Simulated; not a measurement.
**CaPd: a two-dimensional strain map**

Aim: for CaPd, map the energy over biaxial and axial strain.

Program: an electronic-structure code. Level of theory: DFT r2SCAN, scalar-relativistic, plane waves, PAW. These are calculated values, not measurements.

### Step 1. The starting structure

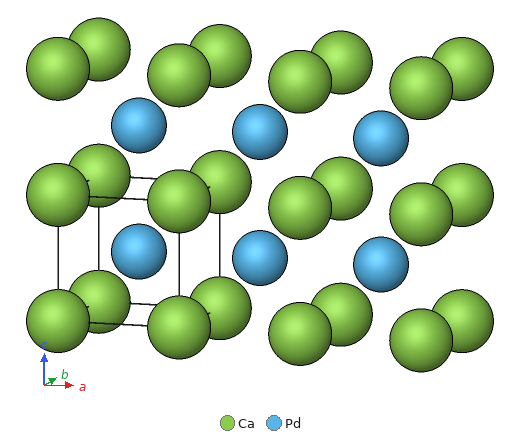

The starting structure, seen slightly off an axis (calcium green, palladium blue). 3×1×2 cells are drawn. Atoms on the faces are drawn again on the opposite ones.

Coordinates:

```
CELL_PARAMETERS angstrom
3.50569 0.00000 0.00000
0.00000 3.50569 0.00000
0.00000 0.00000 3.50569
ATOMIC_POSITIONS crystal
Ca 0.00000 0.00000 0.00000
Pd 0.50000 0.50000 0.50000
```

Source of the structure: the Materials Project (structure only).

### Step 2. Probe: one point at the start

Contents of input.yaml:

```yaml
crystal:
  lattice:
    - [3.50568548, 0.0, 0.0]
    - [0.0, 3.50568548, 0.0]
    - [0.0, 0.0, 3.50568548]
  atoms:
    - { symbol: Ca, position: [0.0, 0.0, 0.0] }
    - { symbol: Pd, position: [0.5, 0.5, 0.5] }
basis:
  ecutwfc: 500
kpoints:
  mp_grid: { grid: [6, 6, 6] }
hamiltonian:
  xc: r2scan
scf:
  occupations: { method: gaussian, width: 0.1 }
output:
  forces: true
  stress: true
  eigenvalues: true
```

Run with:

```bash
dft run input.yaml --threads 1 --pin off --max-ram 1228MiB --backend cpu --events-out ev --progress --plain --runs-dir out
```

What it wrote, cut to the lines that bear on the results:

```text
Warning: RAYON_NUM_THREADS=1 ignored (pool sized by the plan → 1); use --threads N
[...]
Pseudopotentials: kind: paw
Pseudopotential: Ca, paw, valence charge 10, recommended cutoff 500 eV (meta_gga), Ca.paw
Pseudopotential: Pd, paw, valence charge 18, recommended cutoff 500 eV (meta_gga), Pd.paw
Functional definition: r2SCAN
[...]
Crystal: 2 atoms, lattice volume = 43.084 Å³
Basis set: ecut = 500 eV, 1045 PW (Γ), exchange–correlation on 108×108×108 points (64 copies of the dense FFT grid, shifted against one another)
Bands: 18, of which v1, the nominal top of the filled ones, is band 14 counted from 1 (13 counted from 0)
Symmetry: 48 space group operations
Space group: Pm-3m (ITA 221), of the structure as read, at distance tolerance 3.5e-5 Å
k-points: 20 of 216
[...]
SCF iter   1: F=—  HF=-8808.661605 eV  |F-HF|=—  |Δ(HF+E_count)|=         —  Δρ=1.38e-2  dr2=1.24e-1  dr2_τ=2.01e-2  ethr=1.77e-3  ⟨swp⟩=6.2  Hψ=1901  notcnv=0
[...]
SCF iter   7: F=-8808.711301 eV  HF=-8808.711301 eV  |F-HF|=1.20e-8  |Δ(HF+E_count)|=   8.46e-7  Δρ=5.20e-6  dr2=8.55e-9  dr2_τ=8.06e-10  ethr=3.57e-10  ⟨swp⟩=6.8  Hψ=1701  notcnv=0
[...]
SCF converged after 7 iterations
Free energy (F): -8808.711301 eV
[...]
E sigma→0 (E₀):  -8808.706782 eV
Entropy (-TS):   -0.009039 eV (-4.520 meV/atom)
Fermi energy:    11.558973 eV
[...]
--- Forces (eV/Å), atoms counted from 1 ---
  atom   1  Ca    -0.00000000     0.00000000    -0.00000000
  atom   2  Pd     0.00000000     0.00000000    -0.00000000
[...]
--- Stress (GPa, compression-positive) ---
        0.436745       0.000000       0.000000
        0.000000       0.436745       0.000000
        0.000000       0.000000       0.436745
  P = ⅓ Tr σ = 0.4367 GPa (4.367 kbar)
--- Band table (eV; the first three rows and the last of 20) ---
  k-point 0: bands = ["-74.5437", "-39.4567", "-39.4567", "-39.4567", "-30.5943", "-10.6513", "-10.6513", "-10.6513", "6.3775", "8.2606", "8.2606", "9.6428", "9.6428", "9.6428", "15.0483", "15.0483", "17.8505", "17.8505"]
[...]
```

Wall time 5.3 s (1 thread of an Arm CPU, shared host); peak memory 0.36 GiB.

No relaxation comes first: the listed cell is the starting point.

### Step 3. Zero of the scan

input.yaml, as its differences from that of step 2:

```diff
@@ -11,3 +11,3 @@
 kpoints:
-  mp_grid: { grid: [6, 6, 6] }
+  mp_grid: { grid: [14, 14, 14] }
 hamiltonian:
@@ -15,3 +15,3 @@
 scf:
-  occupations: { method: gaussian, width: 0.1 }
+  occupations: { method: gaussian, width: 0.15 }
 output:
```

Run with:

```bash
dft run input.yaml --threads 1 --pin off --max-ram 1228MiB --backend cpu --events-out ev --progress --plain --runs-dir out
```

What it wrote, cut to the lines that bear on the results:

```text
Warning: RAYON_NUM_THREADS=1 ignored (pool sized by the plan → 1); use --threads N
[...]
Pseudopotentials: kind: paw
Pseudopotential: Ca, paw, valence charge 10, recommended cutoff 500 eV (meta_gga), Ca.paw
Pseudopotential: Pd, paw, valence charge 18, recommended cutoff 500 eV (meta_gga), Pd.paw
Functional definition: r2SCAN
[...]
Crystal: 2 atoms, lattice volume = 43.084 Å³
Basis set: ecut = 500 eV, 1045 PW (Γ), exchange–correlation on 108×108×108 points (64 copies of the dense FFT grid, shifted against one another)
Bands: 18, of which v1, the nominal top of the filled ones, is band 14 counted from 1 (13 counted from 0)
Symmetry: 48 space group operations
Space group: Pm-3m (ITA 221), of the structure as read, at distance tolerance 3.5e-5 Å
k-points: 120 of 2744
[...]
SCF iter   1: F=—  HF=-8808.692846 eV  |F-HF|=—  |Δ(HF+E_count)|=         —  Δρ=1.24e-2  dr2=9.92e-2  dr2_τ=1.89e-2  ethr=1.77e-3  ⟨swp⟩=6.2  Hψ=11589  notcnv=0
[...]
SCF iter   7: F=-8808.750392 eV  HF=-8808.750391 eV  |F-HF|=9.85e-8  |Δ(HF+E_count)|=   1.83e-6  Δρ=1.60e-5  dr2=6.17e-8  dr2_τ=5.04e-9  ethr=3.57e-10  ⟨swp⟩=3.7  Hψ=10005  notcnv=0
[...]
SCF converged after 7 iterations
Free energy (F): -8808.750392 eV
[...]
E sigma→0 (E₀):  -8808.747564 eV
Entropy (-TS):   -0.005656 eV (-2.828 meV/atom)
Fermi energy:    11.794914 eV
[...]
--- Forces (eV/Å), atoms counted from 1 ---
  atom   1  Ca    -0.00000000     0.00000000    -0.00000000
  atom   2  Pd     0.00000000     0.00000000     0.00000000
[...]
--- Stress (GPa, compression-positive) ---
       -0.150539       0.000000       0.000000
        0.000000      -0.150539       0.000000
        0.000000       0.000000      -0.150539
  P = ⅓ Tr σ = -0.1505 GPa (-1.505 kbar)
--- Band table (eV; the first three rows and the last of 120) ---
  k-point 0: bands = ["-74.5845", "-39.4947", "-39.4947", "-39.4947", "-30.5821", "-10.6405", "-10.6405", "-10.6405", "6.3759", "8.2398", "8.2398", "9.6160", "9.6160", "9.6160", "15.0602", "15.0602", "17.8556", "17.8556"]
[...]
```

Run time: 23 s. Hardware: 1 thread of an Arm CPU, shared host; peak memory 0.45 GiB.

The reference gives a free energy of -8808.7504 eV, pressure -0.15 GPa, largest force 0.000 eV/Å and gap on the mesh none (metal).

### Step 4. The scan: a two-dimensional strain map

The cell is strained by p along both x and y and by q along z, with fractional coordinates fixed.

### Step 5. p = -0.050, q = -0.050

input.yaml, as its differences from that of step 3:

```diff
@@ -2,5 +2,5 @@
   lattice:
-    - [3.50568548, 0.0, 0.0]
-    - [0.0, 3.50568548, 0.0]
-    - [0.0, 0.0, 3.50568548]
+    - [3.330401206, 0.0, 0.0]
+    - [0.0, 3.330401206, 0.0]
+    - [0.0, 0.0, 3.330401206]
   atoms:
```

Run with:

```bash
dft run input.yaml --threads 1 --pin off --max-ram 1228MiB --backend cpu --events-out ev --progress --plain --runs-dir out
```

What it wrote, cut to the lines that bear on the results:

```text
Warning: RAYON_NUM_THREADS=1 ignored (pool sized by the plan → 1); use --threads N
[...]
Pseudopotentials: kind: paw
Pseudopotential: Ca, paw, valence charge 10, recommended cutoff 500 eV (meta_gga), Ca.paw
Pseudopotential: Pd, paw, valence charge 18, recommended cutoff 500 eV (meta_gga), Pd.paw
Functional definition: r2SCAN
[...]
Crystal: 2 atoms, lattice volume = 36.939 Å³
Basis set: ecut = 500 eV, 925 PW (Γ), exchange–correlation on 100×100×100 points (64 copies of the dense FFT grid, shifted against one another)
Bands: 18, of which v1, the nominal top of the filled ones, is band 14 counted from 1 (13 counted from 0)
Symmetry: 48 space group operations
Space group: Pm-3m (ITA 221), of the structure as read, at distance tolerance 3.3e-5 Å
k-points: 120 of 2744
[...]
SCF iter   1: F=—  HF=-8808.463492 eV  |F-HF|=—  |Δ(HF+E_count)|=         —  Δρ=1.27e-2  dr2=8.48e-2  dr2_τ=2.66e-2  ethr=1.77e-3  ⟨swp⟩=6.3  Hψ=11675  notcnv=0
[...]
SCF iter   7: F=-8808.536476 eV  HF=-8808.536476 eV  |F-HF|=8.65e-9  |Δ(HF+E_count)|=   8.01e-7  Δρ=6.23e-6  dr2=2.12e-8  dr2_τ=4.63e-9  ethr=3.57e-10  ⟨swp⟩=6.0  Hψ=9765  notcnv=0
[...]
SCF converged after 7 iterations
Free energy (F): -8808.536476 eV
[...]
E sigma→0 (E₀):  -8808.533794 eV
Entropy (-TS):   -0.005363 eV (-2.681 meV/atom)
Fermi energy:    14.293732 eV
[...]
--- Forces (eV/Å), atoms counted from 1 ---
  atom   1  Ca     0.00000000     0.00000000     0.00000000
  atom   2  Pd    -0.00000000    -0.00000000    -0.00000000
[...]
--- Stress (GPa, compression-positive) ---
       13.005912      -0.000000       0.000000
       -0.000000      13.005912       0.000000
        0.000000       0.000000      13.005912
  P = ⅓ Tr σ = 13.0059 GPa (130.059 kbar)
--- Band table (eV; the first three rows and the last of 120) ---
  k-point 0: bands = ["-72.4812", "-37.3926", "-37.3926", "-37.3926", "-27.7477", "-7.7835", "-7.7835", "-7.7835", "8.4023", "9.9534", "9.9534", "11.7418", "11.7418", "11.7418", "17.7476", "17.7476", "20.9647", "20.9647"]
[...]
```

Wall time 20 s (1 thread of an Arm CPU, shared host); peak memory 0.42 GiB.

### Step 6. Variant: ecutrho_ratio 8

input.yaml, as its differences from that of step 5:

```diff
@@ -10,2 +10,3 @@
   ecutwfc: 500
+  ecutrho_ratio: 8
 kpoints:
@@ -18,3 +19,3 @@
   forces: true
+  eigenvalues: true
   stress: true
-  eigenvalues: true
```

Run with:

```bash
dft run input.yaml --threads 1 --pin off --max-ram 1228MiB --backend cpu --events-out ev --progress --plain --runs-dir out
```

What it wrote, cut to the lines that bear on the results:

```text
Warning: RAYON_NUM_THREADS=1 ignored (pool sized by the plan → 1); use --threads N
[...]
Pseudopotentials: kind: paw
Pseudopotential: Ca, paw, valence charge 10, recommended cutoff 500 eV (meta_gga), Ca.paw
Pseudopotential: Pd, paw, valence charge 18, recommended cutoff 500 eV (meta_gga), Pd.paw
Functional definition: r2SCAN
[...]
Crystal: 2 atoms, lattice volume = 36.939 Å³
Basis set: ecut = 500 eV, 925 PW (Γ), exchange–correlation on 144×144×144 points (64 copies of the dense FFT grid, shifted against one another)
Bands: 18, of which v1, the nominal top of the filled ones, is band 14 counted from 1 (13 counted from 0)
Symmetry: 48 space group operations
Space group: Pm-3m (ITA 221), of the structure as read, at distance tolerance 3.3e-5 Å
k-points: 120 of 2744
[...]
SCF iter   1: F=—  HF=-8808.463548 eV  |F-HF|=—  |Δ(HF+E_count)|=         —  Δρ=1.27e-2  dr2=8.43e-2  dr2_τ=2.66e-2  ethr=1.77e-3  ⟨swp⟩=6.3  Hψ=11678  notcnv=0
[...]
SCF iter   7: F=-8808.536476 eV  HF=-8808.536476 eV  |F-HF|=1.12e-8  |Δ(HF+E_count)|=   8.04e-7  Δρ=6.45e-6  dr2=2.36e-8  dr2_τ=4.91e-9  ethr=3.57e-10  ⟨swp⟩=5.9  Hψ=9745  notcnv=0
[...]
SCF converged after 7 iterations
Free energy (F): -8808.536476 eV
[...]
E sigma→0 (E₀):  -8808.533794 eV
Entropy (-TS):   -0.005363 eV (-2.681 meV/atom)
Fermi energy:    14.293734 eV
[...]
--- Forces (eV/Å), atoms counted from 1 ---
  atom   1  Ca    -0.00000000     0.00000000     0.00000000
  atom   2  Pd    -0.00000000    -0.00000000     0.00000000
[...]
--- Stress (GPa, compression-positive) ---
       13.005928      -0.000000       0.000000
       -0.000000      13.005928       0.000000
        0.000000       0.000000      13.005928
  P = ⅓ Tr σ = 13.0059 GPa (130.059 kbar)
--- Band table (eV; the first three rows and the last of 120) ---
  k-point 0: bands = ["-72.4812", "-37.3926", "-37.3926", "-37.3926", "-27.7477", "-7.7835", "-7.7835", "-7.7835", "8.4023", "9.9534", "9.9534", "11.7419", "11.7419", "11.7419", "17.7476", "17.7476", "20.9647", "20.9647"]
[...]
```

Run time: 22 s. Hardware: 1 thread of an Arm CPU, shared host; peak memory 0.59 GiB.

```
    run     ending  energy change  pressure (GPa)  gap (eV)  force (eV/Å)  cycles  time
 step 5  converged              0            13.0      0.00          0.00       7  20 s
variant  converged   0.0 meV/atom            13.0      0.00          0.00       7  22 s
```

Changing the numerical grids hardly moves the energy: 0.0 meV/atom.

### Step 7. p = -0.050, q = 0.000

input.yaml, as its differences from that of step 5:

```diff
@@ -4,3 +4,3 @@
     - [0.0, 3.330401206, 0.0]
-    - [0.0, 0.0, 3.330401206]
+    - [0.0, 0.0, 3.50568548]
   atoms:
@@ -20 +20,5 @@
   eigenvalues: true
+  write_density: true
+  write_potential: true
+  elf: true
+  volumetric_format: npy
```

Run with:

```bash
dft run input.yaml --threads 1 --pin off --max-ram 1228MiB --backend cpu --events-out ev --progress --plain --runs-dir out
```

What it wrote, cut to the lines that bear on the results:

```text
[...]
SCF converged after 7 iterations
Free energy (F): -8808.649406 eV
[...]
E sigma→0 (E₀):  -8808.645170 eV
Entropy (-TS):   -0.008473 eV (-4.236 meV/atom)
Fermi energy:    13.433831 eV
[...]
--- Forces (eV/Å), atoms counted from 1 ---
  atom   1  Ca    -0.00000000    -0.00000000     0.00000000
  atom   2  Pd     0.00000000    -0.00000000     0.00000000
[...]
--- Stress (GPa, compression-positive) ---
        8.427835       0.000000       0.000000
        0.000000       8.427835       0.000000
        0.000000       0.000000       6.088224
  P = ⅓ Tr σ = 7.6480 GPa (76.480 kbar)
--- Band table (eV; the first three rows and the last of 288) ---
  k-point 0: bands = ["-73.2198", "-38.1593", "-38.1142", "-38.1142", "-28.7371", "-8.7902", "-8.7746", "-8.7746", "7.6797", "9.3278", "9.3871", "10.9417", "10.9417", "11.1355", "16.6594", "16.9101", "19.8623", "19.8623"]
[...]
```

It took 61 s on 1 thread of an Arm CPU, shared host; peak memory 0.52 GiB.

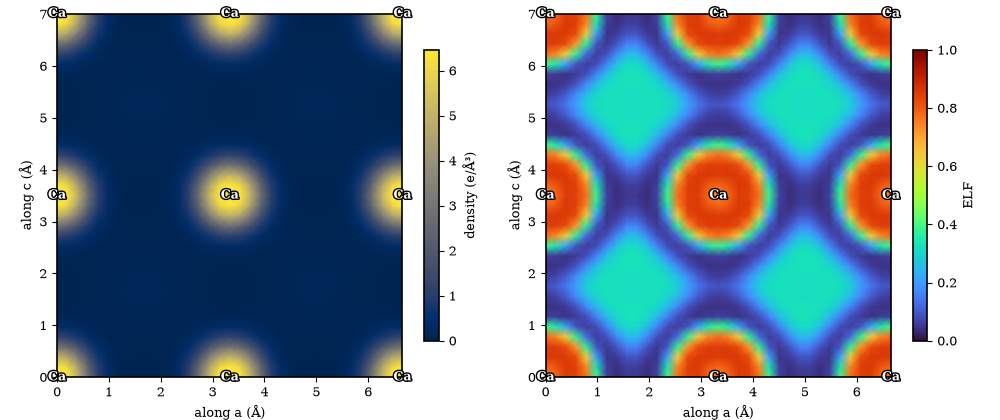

Density (left) and ELF (right) in a lattice plane of the grid's cell (edges 3.33 and 3.51 Å, at 0.000 of the third edge), which holds Ca. Only atoms in the plane are labelled. Both are smooth fields of the valence electrons: close to the nuclei they are not physical.

### Step 8. p = -0.050, q = 0.050

input.yaml, as its differences from that of step 7:

```diff
@@ -4,3 +4,3 @@
     - [0.0, 3.330401206, 0.0]
-    - [0.0, 0.0, 3.50568548]
+    - [0.0, 0.0, 3.680969754]
   atoms:
@@ -20,5 +20 @@
   eigenvalues: true
-  write_density: true
-  write_potential: true
-  elf: true
-  volumetric_format: npy
```

Run with:

```bash
dft run input.yaml --threads 1 --pin off --max-ram 1228MiB --backend cpu --events-out ev --progress --plain --runs-dir out
```

What it wrote, cut to the lines that bear on the results:

```text
Warning: RAYON_NUM_THREADS=1 ignored (pool sized by the plan → 1); use --threads N
[...]
Pseudopotentials: kind: paw
Pseudopotential: Ca, paw, valence charge 10, recommended cutoff 500 eV (meta_gga), Ca.paw
Pseudopotential: Pd, paw, valence charge 18, recommended cutoff 500 eV (meta_gga), Pd.paw
Functional definition: r2SCAN
[...]
Crystal: 2 atoms, lattice volume = 40.828 Å³
Basis set: ecut = 500 eV, 1013 PW (Γ), exchange–correlation on 100×100×108 points (64 copies of the dense FFT grid, shifted against one another)
Bands: 18, of which v1, the nominal top of the filled ones, is band 14 counted from 1 (13 counted from 0)
Symmetry: 16 space group operations
Space group: P4/mmm (ITA 123), of the structure as read, at distance tolerance 3.4e-5 Å
k-points: 288 of 2744
[...]
SCF iter   1: F=—  HF=-8808.628195 eV  |F-HF|=—  |Δ(HF+E_count)|=         —  Δρ=1.24e-2  dr2=9.20e-2  dr2_τ=2.04e-2  ethr=1.77e-3  ⟨swp⟩=6.4  Hψ=28068  notcnv=0
[...]
SCF iter   7: F=-8808.690105 eV  HF=-8808.690105 eV  |F-HF|=5.15e-8  |Δ(HF+E_count)|=   1.33e-6  Δρ=1.21e-5  dr2=5.08e-8  dr2_τ=3.90e-9  ethr=3.57e-10  ⟨swp⟩=3.9  Hψ=24998  notcnv=0
[...]
SCF converged after 7 iterations
Free energy (F): -8808.690105 eV
[...]
E sigma→0 (E₀):  -8808.684362 eV
Entropy (-TS):   -0.011486 eV (-5.743 meV/atom)
Fermi energy:    12.684830 eV
[...]
--- Forces (eV/Å), atoms counted from 1 ---
  atom   1  Ca    -0.00000000     0.00000000     0.00000000
  atom   2  Pd     0.00000000     0.00000000     0.00000000
[...]
--- Stress (GPa, compression-positive) ---
        4.701910       0.000000       0.000000
        0.000000       4.701910       0.000000
        0.000000       0.000000       0.653101
  P = ⅓ Tr σ = 3.3523 GPa (33.523 kbar)
--- Band table (eV; the first three rows and the last of 288) ---
  k-point 0: bands = ["-73.8951", "-38.8488", "-38.7776", "-38.7776", "-29.6634", "-9.7195", "-9.6980", "-9.6980", "7.0345", "8.7608", "8.8629", "10.2426", "10.2426", "10.5678", "15.6587", "16.0593", "18.8568", "18.8568"]
[...]
```

Run time: 50 s. Hardware: 1 thread of an Arm CPU, shared host; peak memory 0.53 GiB.

### Step 9. p = 0.000, q = -0.050

input.yaml, as its differences from that of step 8:

```diff
@@ -2,5 +2,5 @@
   lattice:
-    - [3.330401206, 0.0, 0.0]
-    - [0.0, 3.330401206, 0.0]
-    - [0.0, 0.0, 3.680969754]
+    - [3.50568548, 0.0, 0.0]
+    - [0.0, 3.50568548, 0.0]
+    - [0.0, 0.0, 3.330401206]
   atoms:
```

Run with:

```bash
dft run input.yaml --threads 1 --pin off --max-ram 1228MiB --backend cpu --events-out ev --progress --plain --runs-dir out
```

What it wrote, cut to the lines that bear on the results:

```text
Warning: RAYON_NUM_THREADS=1 ignored (pool sized by the plan → 1); use --threads N
[...]
Pseudopotentials: kind: paw
Pseudopotential: Ca, paw, valence charge 10, recommended cutoff 500 eV (meta_gga), Ca.paw
Pseudopotential: Pd, paw, valence charge 18, recommended cutoff 500 eV (meta_gga), Pd.paw
Functional definition: r2SCAN
[...]
Crystal: 2 atoms, lattice volume = 40.930 Å³
Basis set: ecut = 500 eV, 1021 PW (Γ), exchange–correlation on 108×108×100 points (64 copies of the dense FFT grid, shifted against one another)
Bands: 18, of which v1, the nominal top of the filled ones, is band 14 counted from 1 (13 counted from 0)
Symmetry: 16 space group operations
Space group: P4/mmm (ITA 123), of the structure as read, at distance tolerance 3.4e-5 Å
k-points: 288 of 2744
[...]
SCF iter   1: F=—  HF=-8808.657235 eV  |F-HF|=—  |Δ(HF+E_count)|=         —  Δρ=1.22e-2  dr2=8.98e-2  dr2_τ=2.06e-2  ethr=1.77e-3  ⟨swp⟩=6.3  Hψ=27950  notcnv=0
[...]
SCF iter   7: F=-8808.719916 eV  HF=-8808.719916 eV  |F-HF|=5.43e-8  |Δ(HF+E_count)|=   1.28e-6  Δρ=1.52e-5  dr2=8.60e-8  dr2_τ=4.09e-9  ethr=3.57e-10  ⟨swp⟩=3.9  Hψ=24911  notcnv=0
[...]
SCF converged after 7 iterations
Free energy (F): -8808.719916 eV
[...]
E sigma→0 (E₀):  -8808.715452 eV
Entropy (-TS):   -0.008930 eV (-4.465 meV/atom)
Fermi energy:    12.630782 eV
[...]
--- Forces (eV/Å), atoms counted from 1 ---
  atom   1  Ca     0.00000000    -0.00000000     0.00000000
  atom   2  Pd     0.00000000    -0.00000000    -0.00000000
[...]
--- Stress (GPa, compression-positive) ---
        2.695479      -0.000000      -0.000000
       -0.000000       2.695479      -0.000000
       -0.000000      -0.000000       4.404449
  P = ⅓ Tr σ = 3.2651 GPa (32.651 kbar)
--- Band table (eV; the first three rows and the last of 288) ---
  k-point 0: bands = ["-73.9291", "-38.8481", "-38.8481", "-38.8171", "-29.6789", "-9.7327", "-9.7327", "-9.7223", "7.0047", "8.7605", "8.8016", "10.1642", "10.3550", "10.3550", "15.7560", "16.0270", "18.8000", "18.8750"]
[...]
```

It took 51 s on 1 thread of an Arm CPU, shared host; peak memory 0.54 GiB.

[end of part 1 of 2]
